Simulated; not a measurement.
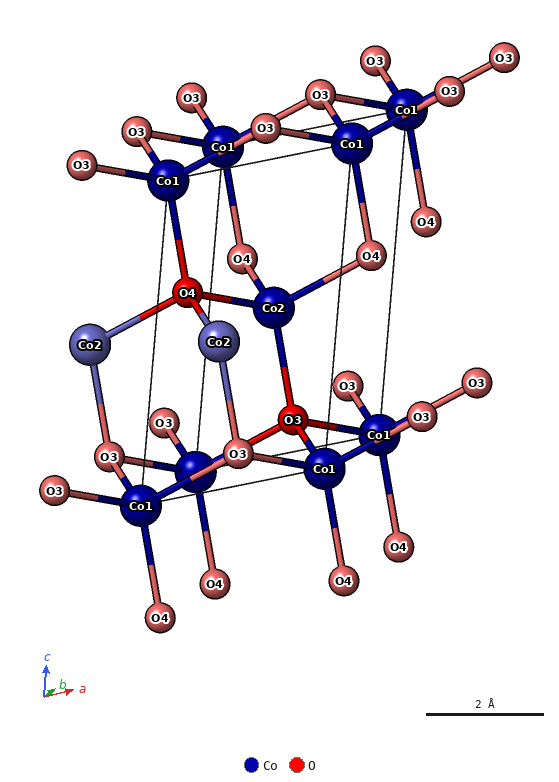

*The structure as given in the input (ball-and-stick view of the reduced cell, seen slightly off an axis; neighbours outside the cell are drawn fainter; atoms are numbered from 1 in the order of the input).*

Near neighbours in the crystal (not all of them lie inside the picture): Co has 4 O at 1.96 to 2.01 Å; O has 4 Co at 1.96 to 2.01 Å.

## Geometry relaxation, with input and output: CoO (part 1 of 2)

The run: geometry relaxation of CoO (4 atoms in the cell). Method and program: DFT PBE+U, scalar-relativistic, plane waves, PAW, PAW set soft_1, Ueff = 3.32 eV on Co d, spin-polarised.

The structure derives from a Materials Project entry. Figures and captions count atoms from 1; the log counts them from 0 in places.

Log
```
basis.fft_grid_basis auto: the FFT boxes are laid along the combinations [[1, 0, -1], [0, 1, -1], [0, 0, 1]] of the cell's own vectors, 3.274, 3.274 and 5.610 Å long. The dense box has 25×25×45 points. Along the cell's own vectors, as sized, it would have 45×45×45, 3.24 times as many. Of the 6 symmetry operations that the crystal satisfies within crystal.symmetry.tolerance (time reversal apart; of a slab, those that keep its plane) the dense box along the cell's own vectors carries 6, and the one as laid loses 4 of those. basis.fft_grid_basis: typed keeps the cell's own vectors: state it where this run's energies or levels are differenced outside the engine with another run's, or held beside a run that keeps those vectors.
Co: projections on atomic orbitals take those of the free atom [Ne] 3s2 3p6 3d7 4s2, of charge +0.00 (hamiltonian.pseudopotentials.projection_atoms); the dataset's partial waves leave at most 1.3e-6 of an orbital's norm unspanned inside its sphere
O: projections on atomic orbitals take those of the free atom [He] 2s2 2p4, of charge +0.00 (hamiltonian.pseudopotentials.projection_atoms); the dataset's partial waves leave at most 1.9e-8 of an orbital's norm unspanned inside its sphere
Engine: dft, aarch64-unknown-linux-gnu
Pseudopotentials: kind: paw
Pseudopotential: Co, paw, valence charge 17, recommended cutoff 420 eV (normal), [file]
Pseudopotential: O, paw, valence charge 6, recommended cutoff 420 eV (normal), [file]
Functional definition: PBE
  parameter kappa = 0.804
  parameter beta = 0.06672455060314922
  exchange = pbe_x(kappa = kappa, mu = beta*pi^2/3)
  correlation = pbe_c(beta = beta)
Crystal: 4 atoms, lattice volume = 49.034 Å³
Basis set: ecut = 520 eV, 1291 PW (Γ), FFT grids on a1−a3, a2−a3, a3, exchange–correlation on 50×50×90 points (8 copies of the dense FFT grid, shifted against one another)
Bands: 31, of which v1, the nominal top of the filled ones, is band 23 counted from 1 (22 counted from 0)
Symmetry: 6 space group operations
Space group: R3m (ITA 160), of the structure as read, at distance tolerance 3.7e-5 Å
k-points: 189 of 1728 (time reversal used)
Non-local potential: Co, projectors of the file, l = 0: 3, l = 1: 2, l = 2: 3, l = 3: 1
Non-local potential: O, projectors of the file, l = 0: 2, l = 1: 2, l = 2: 1
PAW form: soft (Blöchl's): semilocal exchange-correlation on the pseudo side does not see the compensation charge
PAW one-centre angular grid: Co, 590 points (default); XC on 64 Gauss nodes
PAW one-centre angular grid: O, 110 points (default); XC on 64 Gauss nodes
Initial density: superposition of atomic densities (chi_scale 0.1, normalization cell, long waves kept (reshape's long-wave potential 0.00 eV rms))
Starting moments: Σ|m| = 5.26 μB on 2 of 4 sites
Initial wavefunctions: pseudopotential atomic-orbital guess
Functional: x = pbe(κ = 0.804, μ = 0.2195149727645171), c = pbe(β = 0.06672455060314922)
the translation (0.5, 0.5, 0.5) carries every atom to within crystal.symmetry.tolerance of an atom of its element with the starting moment reversed, but both spin channels are solved: the dense FFT box has an odd point count along it
SCF iter   1: F=—  HF=-11385.490551 eV  |F-HF|=—  |Δ(HF+E_count)|=         —  Δρ=2.14e-1 (↑2.14e-1 ↓2.14e-1)  dr2=5.63e1  dr2_m=4.38e0  M=-0.000 μB ∫|m|=3.083 μB  β_m=0.30  ethr=3.10e-3  ⟨swp⟩=4.9  Hψ=44435  notcnv=0
preconditioner: auto → Kerker (q_TF=auto, 2.699 Å⁻¹)  [metal: Δε(μ)=0.005 eV  Ē_g=11.526 eV  σ=0.020 eV  W_gap=0.13  n_scr=16 (ndim 8)  ℏωp=29.0 eV  f_vac=0.000  D(μ)=5.00/eV (n_scr^D=60)]
spin=Collinear: Kerker preconditioning applied to the charge; magnetization (m = ρ↑ − ρ↓) channel mixes plain (no charge-response kernel on spin).
SCF iter   2: F=—  HF=-11381.172238 eV  |F-HF|=—  |Δ(HF+E_count)|=    4.32e0  Δρ=6.31e-2 (↑6.31e-2 ↓6.31e-2)  dr2=2.52e0  dr2_m=8.46e-1  M=-0.000 μB ∫|m|=5.322 μB  β_m=1.00  ethr=3.10e-3  ⟨swp⟩=3.2  Hψ=27927  notcnv=0  defer=1054
preconditioner: auto → none  [insulator: Δε(μ)=0.072 eV  Ē_g=11.249 eV  σ=0.020 eV  W_gap=0.99  n_scr=16 (ndim 8)  ℏωp=29.0 eV  f_vac=0.000  D(μ)=0.04/eV (n_scr^D=0)  ε∞_Penn≈7.7]
SCF iter   3: F=—  HF=-11381.301887 eV  |F-HF|=—  |Δ(HF+E_count)|=   1.30e-1  Δρ=2.46e-2 (↑2.46e-2 ↓2.46e-2)  dr2=4.84e-1  dr2_m=1.85e-2  M=0.000 μB ∫|m|=5.341 μB  β_m=0.30  ethr=3.10e-3  ⟨swp⟩=3.8  Hψ=25344  notcnv=0  defer=1090
SCF iter   4: F=—  HF=-11382.054903 eV  |F-HF|=—  |Δ(HF+E_count)|=   7.53e-1  Δρ=1.37e-2 (↑1.37e-2 ↓1.37e-2)  dr2=1.46e-1  dr2_m=1.61e-2  M=0.000 μB ∫|m|=5.353 μB  β_m=1.00  ethr=1.05e-3  ⟨swp⟩=3.0  Hψ=21344  notcnv=0  defer=1090
SCF iter   5: F=—  HF=-11382.571599 eV  |F-HF|=—  |Δ(HF+E_count)|=   5.17e-1  Δρ=1.23e-2 (↑1.22e-2 ↓1.23e-2)  dr2=1.14e-1  dr2_m=2.56e-2  M=0.000 μB ∫|m|=5.483 μB  β_m=1.00  ethr=3.17e-4  ⟨swp⟩=2.9  Hψ=21932  notcnv=0  defer=1082
SCF iter   6: F=—  HF=-11382.888437 eV  |F-HF|=—  |Δ(HF+E_count)|=   3.17e-1  Δρ=8.28e-3 (↑8.28e-3 ↓8.28e-3)  dr2=9.69e-2  dr2_m=3.09e-3  M=0.000 μB ∫|m|=5.522 μB  β_m=1.00  ethr=2.47e-4  ⟨swp⟩=2.8  Hψ=17538  notcnv=0  defer=1084
SCF iter   7: F=—  HF=-11383.062243 eV  |F-HF|=—  |Δ(HF+E_count)|=   1.74e-1  Δρ=4.76e-3 (↑4.76e-3 ↓4.76e-3)  dr2=3.48e-2  dr2_m=5.83e-4  M=0.000 μB ∫|m|=5.536 μB  β_m=0.30  ethr=2.11e-4  ⟨swp⟩=2.1  Hψ=13288  notcnv=0  defer=1084
Mixer restart at iter 7: flushing history
spin-set hold released at iteration 7 (site moments contracting): the magnetisation degrees of freedom join the quasi-Newton model from the next iteration; the mixer history was flushed
SCF iter   8: F=—  HF=-11383.158927 eV  |F-HF|=—  |Δ(HF+E_count)|=   9.67e-2  Δρ=2.08e-3 (↑2.08e-3 ↓2.08e-3)  dr2=1.64e-3  dr2_m=5.80e-4  M=0.000 μB ∫|m|=5.536 μB  β_m=0.53  ethr=7.57e-5  ⟨swp⟩=2.1  Hψ=18326  notcnv=0  defer=1066
SCF iter   9: F=—  HF=-11383.289991 eV  |F-HF|=—  |Δ(HF+E_count)|=   1.31e-1  Δρ=1.00e-2 (↑9.97e-3 ↓1.00e-2)  dr2=1.38e-1  dr2_m=5.54e-3  M=0.000 μB ∫|m|=5.593 μB  β_m=0.53  ethr=3.57e-6  ⟨swp⟩=3.2  Hψ=26614  notcnv=0  defer=1066
Mixer restart at iter 9: flushing history
SCF iter  10: F=—  HF=-11380.268387 eV  |F-HF|=—  |Δ(HF+E_count)|=         —  Δρ=1.84e-3 (↑1.84e-3 ↓1.84e-3)  dr2=2.03e-4  dr2_m=1.41e-3  M=0.000 μB ∫|m|=5.583 μB  β_m=1.00  ethr=3.57e-6  ⟨swp⟩=3.7  Hψ=28242  notcnv=0  defer=1066
Mixer restart at iter 10: flushing history
SCF iter  11: F=—  HF=-11383.273213 eV  |F-HF|=—  |Δ(HF+E_count)|=    3.00e0  Δρ=7.02e-4 (↑7.00e-4 ↓7.02e-4)  dr2=4.74e-4  dr2_m=3.40e-5  M=0.000 μB ∫|m|=5.582 μB  β_m=0.53  ethr=1.09e-4  ⟨swp⟩=2.0  Hψ=16364  notcnv=0  defer=1066
SCF iter  12: F=—  HF=-11383.273136 eV  |F-HF|=—  |Δ(HF+E_count)|=   7.65e-5  Δρ=3.98e-4 (↑3.98e-4 ↓3.98e-4)  dr2=1.30e-4  dr2_m=1.79e-5  M=0.000 μB ∫|m|=5.581 μB  β_m=0.47  ethr=1.03e-6  ⟨swp⟩=2.0  Hψ=24631  notcnv=0  defer=1068
SCF iter  13: F=—  HF=-11383.273107 eV  |F-HF|=—  |Δ(HF+E_count)|=   2.97e-5  Δρ=1.59e-4 (↑1.58e-4 ↓1.59e-4)  dr2=3.49e-6  dr2_m=8.06e-6  M=0.000 μB ∫|m|=5.581 μB  β_m=0.73  ethr=2.82e-7  ⟨swp⟩=2.1  Hψ=17324  notcnv=0  defer=1068
SCF iter  14: F=—  HF=-11383.273140 eV  |F-HF|=—  |Δ(HF+E_count)|=         —  Δρ=8.89e-5 (↑8.40e-5 ↓8.89e-5)  dr2=3.93e-6  dr2_m=1.39e-6  M=0.000 μB ∫|m|=5.581 μB  β_m=1.00  ethr=7.60e-9  ⟨swp⟩=2.0  Hψ=19344  notcnv=0  defer=1068
Mixer restart at iter 14: flushing history
SCF iter  15: F=—  HF=-11380.565344 eV  |F-HF|=—  |Δ(HF+E_count)|=         —  Δρ=1.85e-2 (↑1.85e-2 ↓1.83e-2)  dr2=2.93e-1  dr2_m=7.57e-2  M=0.000 μB ∫|m|=5.364 μB  ethr=1.09e-4  ⟨swp⟩=2.3  Hψ=14162  notcnv=0  defer=1066
Mixer restart at iter 15: flushing history
SCF iter  16: F=—  HF=-11383.273137 eV  |F-HF|=—  |Δ(HF+E_count)|=         —  Δρ=9.10e-5 (↑9.10e-5 ↓8.01e-5)  dr2=7.82e-6  dr2_m=7.02e-7  M=0.000 μB ∫|m|=5.581 μB  β_m=0.73  ethr=7.60e-9  ⟨swp⟩=4.9  Hψ=33318  notcnv=0  defer=1064
SCF iter  17: F=—  HF=-11383.273147 eV  |F-HF|=—  |Δ(HF+E_count)|=   9.77e-6  Δρ=1.86e-4 (↑1.86e-4 ↓1.37e-4)  dr2=3.87e-5  dr2_m=8.00e-7  M=0.000 μB ∫|m|=5.581 μB  β_m=0.53  ethr=7.60e-9  ⟨swp⟩=2.0  Hψ=23249  notcnv=0  defer=1064  recentre
SCF iter  18: F=—  HF=-11383.273139 eV  |F-HF|=—  |Δ(HF+E_count)|=   8.00e-6  Δρ=5.10e-5 (↑5.10e-5 ↓4.67e-5)  dr2=1.77e-6  dr2_m=3.84e-7  M=0.000 μB ∫|m|=5.581 μB  β_m=0.39  ethr=7.60e-9  ⟨swp⟩=2.1  Hψ=19202  notcnv=0  defer=1064
SCF iter  19: F=—  HF=-11383.273142 eV  |F-HF|=—  |Δ(HF+E_count)|=   2.65e-6  Δρ=3.58e-5 (↑3.07e-5 ↓3.58e-5)  dr2=1.14e-6  dr2_m=1.25e-7  M=0.000 μB ∫|m|=5.581 μB  β_m=0.47  ethr=3.84e-9  ⟨swp⟩=2.0  Hψ=19344  notcnv=0  defer=1064
SCF iter  20: F=-11383.273143 eV  HF=-11383.273143 eV  |F-HF|=2.91e-9  |Δ(HF+E_count)|=   9.51e-7  Δρ=6.55e-6 (↑6.55e-6 ↓5.64e-6)  dr2=2.29e-8  dr2_m=6.75e-9  M=0.000 μB ∫|m|=5.581 μB  ethr=2.17e-10  ⟨swp⟩=6.3  Hψ=55931  notcnv=0
SCF 1 converged in 20 iterations: F = -11383.273143 eV  dr2 = 2.29e-8
  greatest PAW one-centre occupation: 1.003 electrons in one spin orbital (limit 2), on the Co atom at site 0 (counted from 0), in its partial waves of l = 1
relax step   1: F+E_penalty+E_count = -11383.27314284 eV  Δ(F+E_penalty+E_count) = +0.000e0 eV  max|allowed force component| = 1.753e-2 eV/Å  Δτ_max = 0.0000 Å  P = +0.040 GPa  Ω = 49.034 Å³  (20 SCF iters, dr2 threshold 1.00e-7 eV, accepted)
Crystal: 4 atoms, lattice volume = 49.041 Å³
Initial density: handed on by an earlier stage of this run
Starting moments: Σ|m| = 5.26 μB on 2 of 4 sites; this step starts from the density that it was given
Initial wavefunctions: those handed on with the density
the translation (0.5, 0.5, 0.5) carries every atom to within crystal.symmetry.tolerance of an atom of its element with the starting moment reversed, but both spin channels are solved: the dense FFT box has an odd point count along it
iter 1 solved again at ethr=3.24e-9 eV; its pass at ethr=3.10e-3 eV (dr2=1.49e-6 eV) is discarded
SCF iter   1: F=—  HF=-11383.273155 eV  |F-HF|=—  |Δ(HF+E_count)|=         —  Δρ=6.79e-5 (↑6.66e-5 ↓6.79e-5)  dr2=1.46e-6  dr2_m=9.55e-7  M=0.000 μB ∫|m|=5.582 μB  β_m=0.30  ethr=3.24e-9  ⟨swp⟩=2.8  Hψ=52428  notcnv=0
preconditioner: auto → none  [insulator: Δε(μ)=0.997 eV  Ē_g=11.768 eV  σ=0.020 eV  W_gap=1.00  n_scr=16 (ndim 8)  ℏωp=29.0 eV  f_vac=0.058  D(μ)=0.00/eV (n_scr^D=0)  ε∞_Penn≈7.1]
SCF iter   2: F=—  HF=-11383.273155 eV  |F-HF|=—  |Δ(HF+E_count)|=   6.56e-7  Δρ=4.79e-5 (↑4.62e-5 ↓4.79e-5)  dr2=5.32e-7  dr2_m=5.06e-7  M=0.000 μB ∫|m|=5.582 μB  β_m=0.58  ethr=3.18e-9  ⟨swp⟩=1.4  Hψ=14015  notcnv=0
SCF iter   3: F=—  HF=-11383.273157 eV  |F-HF|=—  |Δ(HF+E_count)|=   1.20e-6  Δρ=2.67e-5 (↑2.67e-5 ↓2.23e-5)  dr2=6.89e-7  dr2_m=3.99e-8  M=0.000 μB ∫|m|=5.582 μB  β_m=0.50  ethr=1.16e-9  ⟨swp⟩=2.0  Hψ=20396  notcnv=0
SCF iter   4: F=—  HF=-11383.273157 eV  |F-HF|=—  |Δ(HF+E_count)|=   5.93e-8  Δρ=1.03e-5 (↑1.03e-5 ↓9.31e-6)  dr2=7.21e-8  dr2_m=1.61e-8  M=0.000 μB ∫|m|=5.582 μB  β_m=0.62  ethr=1.16e-9  ⟨swp⟩=2.0  Hψ=18845  notcnv=0
SCF iter   5: F=—  HF=-11383.273157 eV  |F-HF|=—  |Δ(HF+E_count)|=   8.87e-8  Δρ=8.27e-6 (↑8.27e-6 ↓7.75e-6)  dr2=5.32e-8  dr2_m=7.97e-9  M=0.000 μB ∫|m|=5.582 μB  β_m=0.63  ethr=1.14e-10  ⟨swp⟩=4.5  Hψ=42613  notcnv=0
SCF iter   6: F=-11383.273157 eV  HF=-11383.273157 eV  |F-HF|=1.21e-8  |Δ(HF+E_count)|=   4.46e-8  Δρ=4.94e-6 (↑4.94e-6 ↓4.78e-6)  dr2=2.14e-8  dr2_m=3.35e-9  M=0.000 μB ∫|m|=5.582 μB  ethr=1.14e-10  ⟨swp⟩=4.8  Hψ=46250  notcnv=0
SCF 2 converged in 6 iterations: F = -11383.273157 eV  dr2 = 2.14e-8
  greatest PAW one-centre occupation: 1.003 electrons in one spin orbital (limit 2), on the Co atom at site 1 (counted from 0), in its partial waves of l = 1
relax step   2: F+E_penalty+E_count = -11383.27315674 eV  Δ(F+E_penalty+E_count) = -1.390e-5 eV  max|allowed force component| = 1.310e-2 eV/Å  Δτ_max = 0.0003 Å  P = +0.021 GPa  Ω = 49.041 Å³  energy of the carried Pulay correction = -1.836e-6 eV  (6 SCF iters, dr2 threshold 5.23e-8 eV, accepted)
Crystal: 4 atoms, lattice volume = 49.040 Å³
iter 1 solved again at ethr=2.07e-8 eV; its pass at ethr=3.10e-3 eV (dr2=9.52e-6 eV) is discarded
SCF iter   1: F=—  HF=-11383.273161 eV  |F-HF|=—  |Δ(HF+E_count)|=         —  Δρ=1.83e-4 (↑1.66e-4 ↓1.83e-4)  dr2=9.57e-6  dr2_m=6.41e-6  M=0.000 μB ∫|m|=5.582 μB  β_m=0.30  ethr=2.07e-8  ⟨swp⟩=2.3  Hψ=46483  notcnv=0
preconditioner: auto → none  [insulator: Δε(μ)=0.995 eV  Ē_g=11.768 eV  σ=0.020 eV  W_gap=1.00  n_scr=16 (ndim 8)  ℏωp=29.0 eV  f_vac=0.058  D(μ)=0.00/eV (n_scr^D=0)  ε∞_Penn≈7.1]
SCF iter   2: F=—  HF=-11383.273166 eV  |F-HF|=—  |Δ(HF+E_count)|=   4.51e-6  Δρ=1.28e-4 (↑1.16e-4 ↓1.28e-4)  dr2=3.66e-6  dr2_m=3.38e-6  M=0.000 μB ∫|m|=5.583 μB  β_m=0.61  ethr=2.07e-8  ⟨swp⟩=1.0  Hψ=11718  notcnv=0
SCF iter   3: F=—  HF=-11383.273174 eV  |F-HF|=—  |Δ(HF+E_count)|=   7.88e-6  Δρ=5.20e-5 (↑4.35e-5 ↓5.20e-5)  dr2=2.98e-6  dr2_m=1.93e-7  M=0.000 μB ∫|m|=5.583 μB  β_m=0.57  ethr=7.95e-9  ⟨swp⟩=2.0  Hψ=20223  notcnv=0
SCF iter   4: F=—  HF=-11383.273173 eV  |F-HF|=—  |Δ(HF+E_count)|=   3.15e-8  Δρ=3.05e-5 (↑2.68e-5 ↓3.05e-5)  dr2=8.01e-7  dr2_m=1.04e-7  M=0.000 μB ∫|m|=5.583 μB  β_m=0.65  ethr=6.49e-9  ⟨swp⟩=2.2  Hψ=16765  notcnv=0
SCF iter   5: F=—  HF=-11383.273174 eV  |F-HF|=—  |Δ(HF+E_count)|=   4.98e-7  Δρ=1.54e-5 (↑1.32e-5 ↓1.54e-5)  dr2=1.55e-7  dr2_m=3.72e-8  M=0.000 μB ∫|m|=5.583 μB  β_m=0.78  ethr=1.74e-9  ⟨swp⟩=2.7  Hψ=19317  notcnv=0
SCF iter   6: F=—  HF=-11383.273174 eV  |F-HF|=—  |Δ(HF+E_count)|=   4.68e-7  Δρ=2.38e-5 (↑2.38e-5 ↓2.18e-5)  dr2=7.20e-7  dr2_m=9.46e-9  M=0.000 μB ∫|m|=5.583 μB  β_m=0.56  ethr=3.37e-10  ⟨swp⟩=2.0  Hψ=20412  notcnv=0  recentre
SCF iter   7: F=—  HF=-11383.273174 eV  |F-HF|=—  |Δ(HF+E_count)|=   1.25e-7  Δρ=6.22e-6 (↑6.22e-6 ↓5.22e-6)  dr2=4.61e-8  dr2_m=2.72e-9  M=0.000 μB ∫|m|=5.583 μB  β_m=0.47  ethr=3.37e-10  ⟨swp⟩=2.0  Hψ=20223  notcnv=0
SCF iter   8: F=-11383.273174 eV  HF=-11383.273174 eV  |F-HF|=3.69e-10  |Δ(HF+E_count)|=  4.91e-11  Δρ=1.22e-6 (↑1.22e-6 ↓1.14e-6)  dr2=4.84e-10  dr2_m=4.11e-10  M=0.000 μB ∫|m|=5.583 μB  ethr=5.69e-11  ⟨swp⟩=4.1  Hψ=40003  notcnv=0
SCF 3 converged in 8 iterations: F = -11383.273174 eV  dr2 = 4.84e-10
```

Cost: a run of the PBE+U cell relaxation behind this (4 atoms in its input) took 6.8 min of wall time on 2 threads of Arm Neoverse N1, with a peak memory of 1.1 GiB. The command was `dft run input.yaml --threads 2 --pin off --max-ram 4096MiB --backend cpu --events-out ev --progress --plain --runs-dir out`. The host was shared with other jobs. The program was a development build.
